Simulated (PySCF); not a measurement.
# B3LYP/SBKJC (core potential) run of HBr (hydrogen bromide)

Aim: the vertical singlet–triplet gap of HBr (hydrogen bromide) at B3LYP/SBKJC (core potential), from 2 runs. The job is set up through a Python script.

The results are computed with PySCF 2.14.0.

12 further runs of the same task are left out: 3 that didn't finish, 9 set aside as unsound or not needed.

**The experiment to reproduce.**

NIST CCCBDB quotes, for the gas: dipole moment 0.83 D.

How close the calculation comes is told below.

### 1 The system as given

HBr: 2 atoms, total charge 0, spin state singlet. As SMILES, `Br`. Geometry: relaxed at PBE0-D4/def2-TZVP.

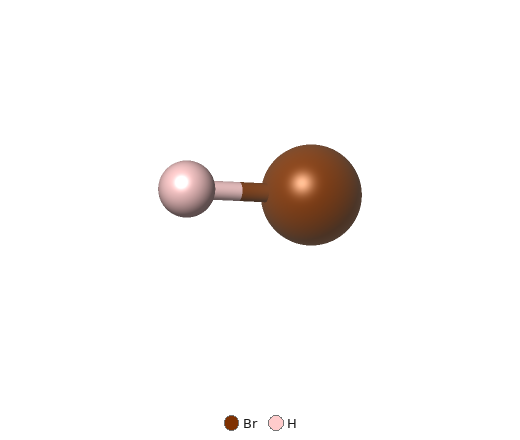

The structure, seen from a chosen angle (bromine brown, hydrogen pink).

### 2 The energy at B3LYP/SBKJC (core potential)

run.py

```python
from pyscf import gto, dft

molecule = gto.Mole()
molecule.atom = '''
Br  -0.603220   0.217960  -0.305050
H    0.603220  -0.217960   0.305050
'''
molecule.max_memory = 1860
molecule.spin = 0
molecule.ecp = {'Br': 'sbkjc'}
molecule.verbose = 3
molecule.basis = 'sbkjc'
molecule.charge = 0
molecule.build()

myscf = dft.RKS(molecule)
myscf.xc = 'b3lyp'
myscf.conv_tol = 1e-10
myscf.grids.level = 5
myscf.kernel()
if not myscf.converged:
    myscf = myscf.newton().run(myscf.mo_coeff, myscf.mo_occ)

e_final = myscf.e_tot
print('E(%s) = %.9f' % ('B3LYP', e_final))
```

Launch:

```console
OMP_NUM_THREADS=1 python run.py
```

The log of the run:

```text
converged SCF energy = -13.9674559205808
E(B3LYP) = -13.967455921
```

Run time: 1.1 s. Hardware: 1 thread of Arm Neoverse V1, shared host; peak memory 0.14 GiB.

### 3 The triplet at the same level

job.py

```python
from pyscf import gto, dft

molecule = gto.M(
    atom='''
Br    -1.139921     0.411885    -0.576461
H      1.139921    -0.411885     0.576461
''',
    basis='sbkjc',
    verbose=3,
    unit='bohr',
    ecp={'Br': 'sbkjc'},
    charge=0,
    spin=2,
    max_memory=1860,
)

ks = dft.UKS(molecule)
ks.xc = 'b3lyp'
ks.conv_tol = 1e-10
ks.grids.level = 5
ks.kernel()
if not ks.converged:
    ks = ks.newton().run(ks.mo_coeff, ks.mo_occ)

e_tot = ks.e_tot
print('Final energy', e_tot)
```

Launch:

```console
OMP_NUM_THREADS=1 python job.py
```

The log of the run:

```text
WARN: HOMO 0.0869744060051032 >= LUMO -0.188696204830182

WARN: HOMO -0.0800293780398584 >= LUMO -0.375080880887377

WARN: HOMO -0.0495287432560572 >= LUMO -0.263637067884209

WARN: HOMO -0.0520820477224402 >= LUMO -0.260875164877627

WARN: HOMO -0.0517083808977443 >= LUMO -0.260822979350554

WARN: HOMO -0.0518112046423247 >= LUMO -0.260868332572737

WARN: HOMO -0.0518091784495414 >= LUMO -0.260867734923552

WARN: HOMO -0.0518092971929456 >= LUMO -0.260867665331493

converged SCF energy = -13.7055764243846  <S^2> = 2.0006217  2S+1 = 3.0004144
Final energy -13.705576424384638
```

Wall time 1.6 s (1 thread of Arm Neoverse V1, shared host); peak memory 0.15 GiB.

### 4 Results

At B3LYP/SBKJC (core potential):

```
                                        quantity         value
                           singlet: total energy  -13.96746 Eh
                          singlet: dipole moment        1.47 D
                            singlet: HOMO energy      -8.48 eV
                            singlet: LUMO energy       0.26 eV
                          singlet: HOMO–LUMO gap       8.74 eV
                           triplet: total energy  -13.70558 Eh
                          triplet: dipole moment        0.68 D
     triplet: HOMO energy (highest over α and β)      -1.41 eV
                                   triplet: ⟨S²⟩         2.001
vertical energy of the triplet above the singlet      7.126 eV
```

In words: At this shape the triplet lies 7.13 eV (164 kcal/mol) above the singlet. At B3LYP/SBKJC: Experiment gives 0.83 D for the dipole moment (NIST CCCBDB), so the computed value is 0.64 D (78 %) too high.
